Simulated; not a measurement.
# Si: one atom moved over a plane, part 2 of 2

The task, for Si: map the energy of atom 1 (Si) over a plane.

DFT LDA, scalar-relativistic, plane waves, PAW. Earlier steps stand in the parts before.

## (12) p = 0.000, q = -0.300

File input.yaml:

```yaml
crystal:
  lattice:
    - [-3.32544429, 3.32544429, 1.92238566]
    - [3.32544429, -3.32544429, 1.92238566]
    - [3.32544429, 3.32544429, -1.92238566]
  atoms:
    - { symbol: Si, position: [0.1007730123, 0.1007730123, 0.35760212] }
    - { symbol: Si, position: [0.82119894, 0.82119894, 0.64239788] }
    - { symbol: Si, position: [0.17880106, 0.82119894, 0.0] }
    - { symbol: Si, position: [0.82119894, 0.17880106, 0.0] }
basis:
  ecutwfc: 420
kpoints:
  mp_grid: { grid: [10, 10, 10] }
hamiltonian:
  xc: lda
scf:
  occupations: { method: gaussian, width: 0.03 }
output:
  forces: true
  stress: true
  eigenvalues: true
```

Started as:

```bash
$ dft run input.yaml --threads 1 --pin off --max-ram 2560MiB --backend cpu --events-out ev --progress --plain --runs-dir out
```

What it wrote (excerpt; [...] marks lines left out):

```text
[...]
SCF converged after 6 iterations
Free energy (F): -2433.553979 eV
[...]
E sigma→0 (E₀):  -2433.553893 eV
Entropy (-TS):   -0.000173 eV (-0.043 meV/atom)
Fermi energy:    5.804222 eV
[...]
--- Forces (eV/Å), atoms counted from 1 ---
  atom   1  Si    -1.10420004    -1.10420004     3.87811720
  atom   2  Si     1.01996009     1.01996009    -3.54043938
  atom   3  Si     0.12653004    -0.04229182    -0.16884031
  atom   4  Si    -0.04229182     0.12653004    -0.16884031
[...]
--- Stress (GPa, compression-positive) ---
       -0.846356       1.419158      -4.273614
        1.419158      -0.846356      -4.273614
       -4.273615      -4.273615       1.409325
  P = ⅓ Tr σ = -0.0945 GPa (-0.945 kbar)
--- Band table (eV; the first three rows and the last of 282) ---
  k-point 0: bands = ["-6.4538", "-2.3548", "0.0514", "0.0637", "1.7630", "4.0963", "4.4862", "5.1645", "6.6336", "6.9434", "7.0900", "7.8611"]
[...]
```

Run time: 64 s. Hardware: 1 thread of Intel Xeon at 2.50GHz (Skylake/Cascade Lake), shared host; peak memory 0.61 GiB.

## (13) p = 0.300, q = -0.600

input.yaml: that of step 12 with these lines changed.

```diff
@@ -6,3 +6,3 @@
   atoms:
-    - { symbol: Si, position: [0.1007730123, 0.1007730123, 0.35760212] }
+    - { symbol: Si, position: [0.0546402567, 0.0546402567, 0.4213927043] }
     - { symbol: Si, position: [0.82119894, 0.82119894, 0.64239788] }
```

Started as:

```bash
$ dft run input.yaml --threads 1 --pin off --max-ram 2560MiB --backend cpu --events-out ev --progress --plain --runs-dir out
```

What it wrote (excerpt; [...] marks lines left out):

```text
Warning: RAYON_NUM_THREADS=1 ignored (pool sized by the plan → 1); use --threads N
[...]
[... 3 set-up lines as earlier in the session ...]
[...]
Crystal: 4 atoms, lattice volume = 85.035 Å³
Basis set: ecut = 420 eV, 1655 PW (Γ)
Bands: 12, of which v1, the nominal top of the filled ones, is band 8 counted from 1 (7 counted from 0)
[... 2 set-up lines as earlier in the session ...]
k-points: 282 of 1000 (time reversal used)
[...]
SCF iter   1: F=—  HF=-2428.480843 eV  |F-HF|=—  |Δ(HF+E_count)|=         —  Δρ=4.63e-3  dr2=1.50e-2  ethr=1.77e-3  ⟨swp⟩=6.5  Hψ=26480  notcnv=0
[...]
SCF iter   6: F=-2428.476424 eV  HF=-2428.476424 eV  |F-HF|=2.76e-8  |Δ(HF+E_count)|=   8.95e-8  Δρ=7.41e-6  dr2=8.61e-8  ethr=6.25e-10  ⟨swp⟩=6.6  Hψ=17531  notcnv=0
[...]
SCF converged after 6 iterations
Free energy (F): -2428.476424 eV
[...]
E sigma→0 (E₀):  -2428.476187 eV
Entropy (-TS):   -0.000474 eV (-0.118 meV/atom)
Fermi energy:    5.439537 eV
[...]
--- Forces (eV/Å), atoms counted from 1 ---
  atom   1  Si   -10.53375973   -10.53375973    18.81343750
  atom   2  Si     9.37135922     9.37135922   -17.86758542
  atom   3  Si     0.90114327     0.26125328    -0.47289730
  atom   4  Si     0.26125328     0.90114327    -0.47289730
[...]
--- Stress (GPa, compression-positive) ---
        5.780738      11.421077     -21.421519
       11.421077       5.780738     -21.421519
      -21.421517     -21.421517      36.413316
  P = ⅓ Tr σ = 15.9916 GPa (159.916 kbar)
--- Band table (eV; the first three rows and the last of 282) ---
  k-point 0: bands = ["-6.6981", "-3.1164", "0.0968", "0.3081", "2.0970", "3.9879", "4.5038", "5.4660", "5.7457", "5.8102", "6.9123", "7.7296"]
[...]
```

It took 60 s on 1 thread of Intel Xeon at 2.50GHz (Skylake/Cascade Lake), shared host; peak memory 0.62 GiB.

## (14) p = 0.300, q = 0.000

input.yaml: that of step 13 with these lines changed.

```diff
@@ -6,3 +6,3 @@
   atoms:
-    - { symbol: Si, position: [0.0546402567, 0.0546402567, 0.4213927043] }
+    - { symbol: Si, position: [0.2106963522, 0.2106963522, 0.4213927043] }
     - { symbol: Si, position: [0.82119894, 0.82119894, 0.64239788] }
```

Started as:

```bash
$ dft run input.yaml --threads 1 --pin off --max-ram 2560MiB --backend cpu --events-out ev --progress --plain --runs-dir out
```

What it wrote (excerpt; [...] marks lines left out):

```text
[...]
SCF converged after 6 iterations
Free energy (F): -2433.495033 eV
[...]
E sigma→0 (E₀):  -2433.494878 eV
Entropy (-TS):   -0.000311 eV (-0.078 meV/atom)
Fermi energy:    5.859340 eV
[...]
--- Forces (eV/Å), atoms counted from 1 ---
  atom   1  Si    -2.79733763    -2.79733763     0.00000000
  atom   2  Si     1.59985209     1.59985209     0.00000000
  atom   3  Si     0.94097799     0.25650890     0.00000000
  atom   4  Si     0.25650890     0.94097799     0.00000000
[...]
--- Stress (GPa, compression-positive) ---
       -4.231547       1.021702       0.000000
        1.021702      -4.231547      -0.000000
        0.000000       0.000000       6.488539
  P = ⅓ Tr σ = -0.6582 GPa (-6.582 kbar)
--- Band table (eV; the first three rows and the last of 171) ---
  k-point 0: bands = ["-6.4434", "-2.6208", "0.2946", "0.3879", "2.4831", "3.0175", "4.2495", "5.6488", "6.5625", "6.8643", "7.2262", "7.6224"]
[...]
```

It took 34 s on 1 thread of Intel Xeon at 2.50GHz (Skylake/Cascade Lake), shared host; peak memory 0.49 GiB.

## (15) p = 0.600, q = -0.300

input.yaml: that of step 14 with these lines changed.

```diff
@@ -6,3 +6,3 @@
   atoms:
-    - { symbol: Si, position: [0.2106963522, 0.2106963522, 0.4213927043] }
+    - { symbol: Si, position: [0.1645635966, 0.1645635966, 0.4851832886] }
     - { symbol: Si, position: [0.82119894, 0.82119894, 0.64239788] }
```

Started as:

```bash
$ dft run input.yaml --threads 1 --pin off --max-ram 2560MiB --backend cpu --events-out ev --progress --plain --runs-dir out
```

What it wrote (excerpt; [...] marks lines left out):

```text
[...]
SCF converged after 6 iterations
Free energy (F): -2430.024608 eV
[...]
E sigma→0 (E₀):  -2430.024168 eV
Entropy (-TS):   -0.000880 eV (-0.220 meV/atom)
Fermi energy:    5.531246 eV
[...]
--- Forces (eV/Å), atoms counted from 1 ---
  atom   1  Si    -6.29659638    -6.29659638    13.52308708
  atom   2  Si     4.72717028     4.72717028   -13.16380460
  atom   3  Si     1.00573488     0.56372438    -0.17963368
  atom   4  Si     0.56372438     1.00573488    -0.17963368
[...]
--- Stress (GPa, compression-positive) ---
       -2.863741       2.459202     -11.077455
        2.459202      -2.863741     -11.077455
      -11.077453     -11.077453      36.418660
  P = ⅓ Tr σ = 10.2304 GPa (102.304 kbar)
--- Band table (eV; the first three rows and the last of 282) ---
  k-point 0: bands = ["-6.7836", "-3.0650", "0.1810", "0.6170", "2.1970", "3.1609", "4.1533", "5.7412", "5.8492", "6.2320", "7.0231", "7.8475"]
[...]
```

Wall time 59 s (1 thread of Intel Xeon at 2.50GHz (Skylake/Cascade Lake), shared host); peak memory 0.62 GiB.

## (16) At p = -0.300, q = -0.300

input.yaml: that of step 15 with these lines changed.

```diff
@@ -6,3 +6,3 @@
   atoms:
-    - { symbol: Si, position: [0.1645635966, 0.1645635966, 0.4851832886] }
+    - { symbol: Si, position: [0.0688777201, 0.0688777201, 0.2938115357] }
     - { symbol: Si, position: [0.82119894, 0.82119894, 0.64239788] }
```

Started as:

```bash
$ dft run input.yaml --threads 1 --pin off --max-ram 2560MiB --backend cpu --events-out ev --progress --plain --runs-dir out
```

What it wrote (excerpt; [...] marks lines left out):

```text
[...]
SCF converged after 6 iterations
Free energy (F): -2433.301489 eV
[...]
E sigma→0 (E₀):  -2433.301370 eV
Entropy (-TS):   -0.000238 eV (-0.060 meV/atom)
Fermi energy:    5.670952 eV
[...]
--- Forces (eV/Å), atoms counted from 1 ---
  atom   1  Si     2.23979823     2.23979823     1.14511742
  atom   2  Si    -0.50286447    -0.50286447    -1.31121725
  atom   3  Si    -1.57858317    -0.15834521     0.08304807
  atom   4  Si    -0.15834521    -1.57858317     0.08304807
[...]
--- Stress (GPa, compression-positive) ---
        3.679637      -2.630791      -2.445460
       -2.630791       3.679637      -2.445460
       -2.445460      -2.445460      -3.771461
  P = ⅓ Tr σ = 1.1959 GPa (11.959 kbar)
--- Band table (eV; the first three rows and the last of 282) ---
  k-point 0: bands = ["-6.6444", "-1.8616", "-0.4099", "-0.1961", "1.2145", "3.9144", "4.7780", "5.2745", "6.2964", "7.1051", "7.3930", "7.9483"]
[...]
```

It took 56 s on 1 thread of Intel Xeon at 2.50GHz (Skylake/Cascade Lake), shared host; peak memory 0.62 GiB.

## (17) p = 0.300, q = -0.300

input.yaml: that of step 16 with these lines changed.

```diff
@@ -6,3 +6,3 @@
   atoms:
-    - { symbol: Si, position: [0.0688777201, 0.0688777201, 0.2938115357] }
+    - { symbol: Si, position: [0.1326683044, 0.1326683044, 0.4213927043] }
     - { symbol: Si, position: [0.82119894, 0.82119894, 0.64239788] }
@@ -22 +22,5 @@
   eigenvalues: true
+  write_density: true
+  write_potential: true
+  elf: true
+  volumetric_format: npy
```

Started as:

```bash
$ dft run input.yaml --threads 1 --pin off --max-ram 2560MiB --backend cpu --events-out ev --progress --plain --runs-dir out
```

What it wrote (excerpt; [...] marks lines left out):

```text
Warning: RAYON_NUM_THREADS=1 ignored (pool sized by the plan → 1); use --threads N
[...]
[... 3 set-up lines as earlier in the session ...]
[...]
Crystal: 4 atoms, lattice volume = 85.035 Å³
Basis set: ecut = 420 eV, 1655 PW (Γ)
Bands: 12, of which v1, the nominal top of the filled ones, is band 8 counted from 1 (7 counted from 0)
[... 2 set-up lines as earlier in the session ...]
k-points: 282 of 1000 (time reversal used)
[...]
SCF iter   1: F=—  HF=-2432.365371 eV  |F-HF|=—  |Δ(HF+E_count)|=         —  Δρ=3.73e-3  dr2=1.01e-2  ethr=1.77e-3  ⟨swp⟩=6.4  Hψ=26002  notcnv=0
[...]
SCF iter   6: F=-2432.362355 eV  HF=-2432.362355 eV  |F-HF|=1.34e-9  |Δ(HF+E_count)|=   8.40e-9  Δρ=2.52e-6  dr2=8.45e-9  ethr=6.25e-10  ⟨swp⟩=9.7  Hψ=25155  notcnv=0
[...]
SCF converged after 6 iterations
Free energy (F): -2432.362355 eV
[...]
E sigma→0 (E₀):  -2432.362216 eV
Entropy (-TS):   -0.000278 eV (-0.069 meV/atom)
Fermi energy:    5.799973 eV
[...]
--- Forces (eV/Å), atoms counted from 1 ---
  atom   1  Si    -4.38643573    -4.38643573     7.82883499
  atom   2  Si     3.21338644     3.21338644    -7.36510991
  atom   3  Si     0.91278247     0.26026549    -0.23186375
  atom   4  Si     0.26026549     0.91278247    -0.23186375
[...]
--- Stress (GPa, compression-positive) ---
       -2.194100       3.027163      -7.803165
        3.027163      -2.194100      -7.803165
       -7.803165      -7.803165      14.213094
  P = ⅓ Tr σ = 3.2750 GPa (32.750 kbar)
--- Band table (eV; the first three rows and the last of 282) ---
  k-point 0: bands = ["-6.5316", "-2.7979", "0.2403", "0.3617", "2.2423", "3.5559", "4.1809", "5.6816", "6.2995", "6.3345", "7.0855", "7.8760"]
[...]
```

It took 84 s on 1 thread of Intel Xeon at 2.50GHz (Skylake/Cascade Lake), shared host; peak memory 0.61 GiB.

The maps below are laid out on this run's own conventional cell (a, b, c = 3.845, 9.406, 5.081 Å).

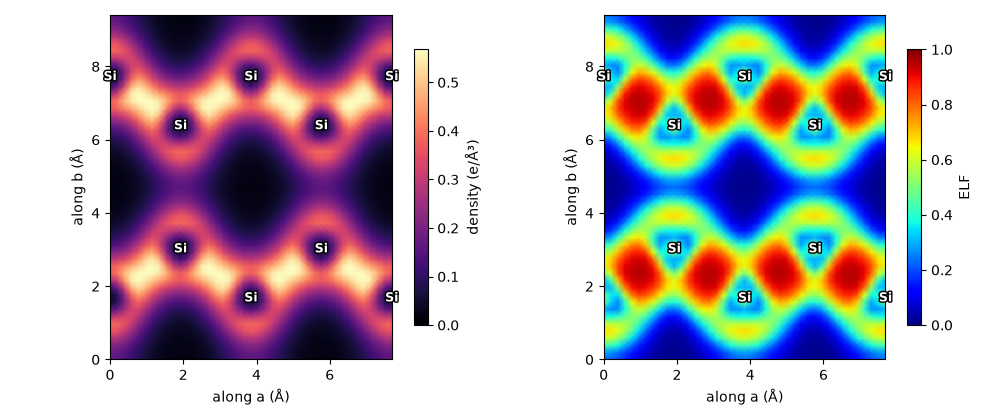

Density (left) and ELF (right) in a lattice plane of the grid's cell (edges 3.84 and 9.41 Å, at 0.000 of the third edge), which holds Si. Only atoms in the plane are labelled. Both are smooth fields of the valence electrons: close to the nuclei they are not physical.

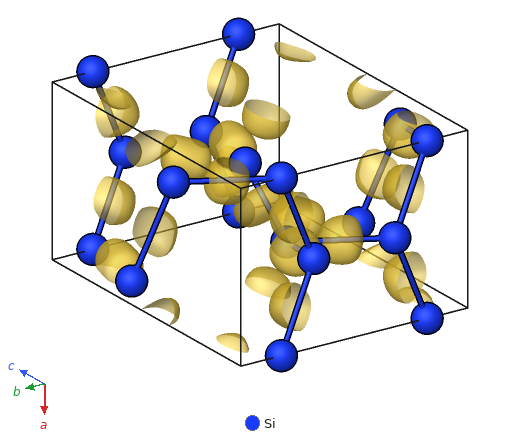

Surface of ELF = 0.85, drawn in one cell.

Maxima of ELF outside the ion cores: 0.95 on the Si–Si line, 0.9 Å from Si.

## (18) All points together

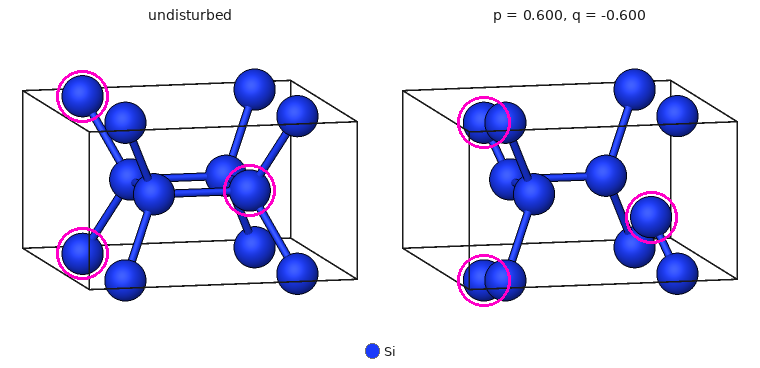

The undisturbed cell and the costliest point of the scan, at one scale, with neighbouring cells. Atom 1 and its images are ringed.

Energy above the undisturbed cell in eV/cell; points alike by symmetry are filled in, and a dash was not computed:

```
 p \ q  -0.600  -0.300  0.000  0.300   0.600
-0.600   2.064   2.374  2.536  2.374   2.064
-0.300   1.402   0.825  0.667  0.825   1.402
 0.000   2.408   0.573  0.000  0.573   2.408
 0.300   5.650   1.764  0.632  1.764   5.650
 0.600  11.194   4.102  2.187  4.102  11.194
```

Pressure in GPa:

```
 p \ q  -0.600  -0.300  0.000  0.300  0.600
-0.600     5.4     7.6    8.7    7.6    5.4
-0.300     2.4     1.2    1.1    1.2    2.4
 0.000     5.8    -0.1   -1.8   -0.1    5.8
 0.300    16.0     3.3   -0.7    3.3   16.0
 0.600    31.5    10.2    3.5   10.2   31.5
```

Gap on the mesh in eV:

| p \ q | -0.600 | -0.300 | 0.000 | 0.300 | 0.600 |
| --- | --- | --- | --- | --- | --- |
| -0.600 | 0.00 | 0.00 | 0.00 | 0.00 | 0.00 |
| -0.300 | 0.00 | 0.00 | 0.00 | 0.00 | 0.00 |
| 0.000 | 0.00 | 0.02 | 0.27 | 0.02 | 0.00 |
| 0.300 | 0.00 | 0.00 | 0.00 | 0.00 | 0.00 |
| 0.600 | 0.00 | 0.00 | 0.00 | 0.00 | 0.00 |

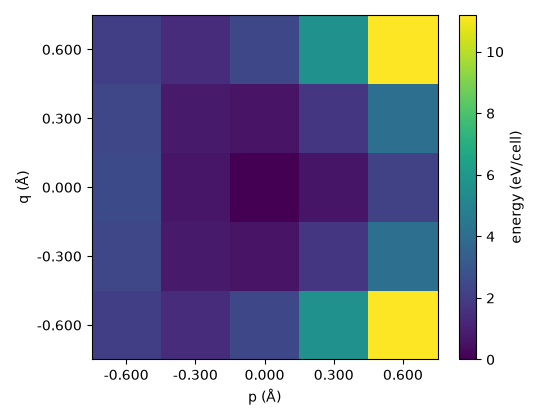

The energy map; blank cells were not computed.

## (19) Outcome

The summary covers parts 1 to 2.

| quantity | value |
| --- | --- |
| highest point | 11.194 eV/cell at (p, q) = (0.600, -0.600) |
| lowest point away from the origin | 0.573 eV/cell at (0.000, -0.300) |

What this shows: The undisturbed cell is the lowest computed point. Read as harmonic, the points at ±0.300 Å give force constants of 14.43 eV/Å² along p and 12.72 eV/Å² along q: the atom moves more easily along q. The gap on the mesh runs from 0.00 to 0.27 eV over the map. Where forces pass 15 eV/Å atoms stand far too close, the PAW spheres overlap strongly and those numbers are rough.
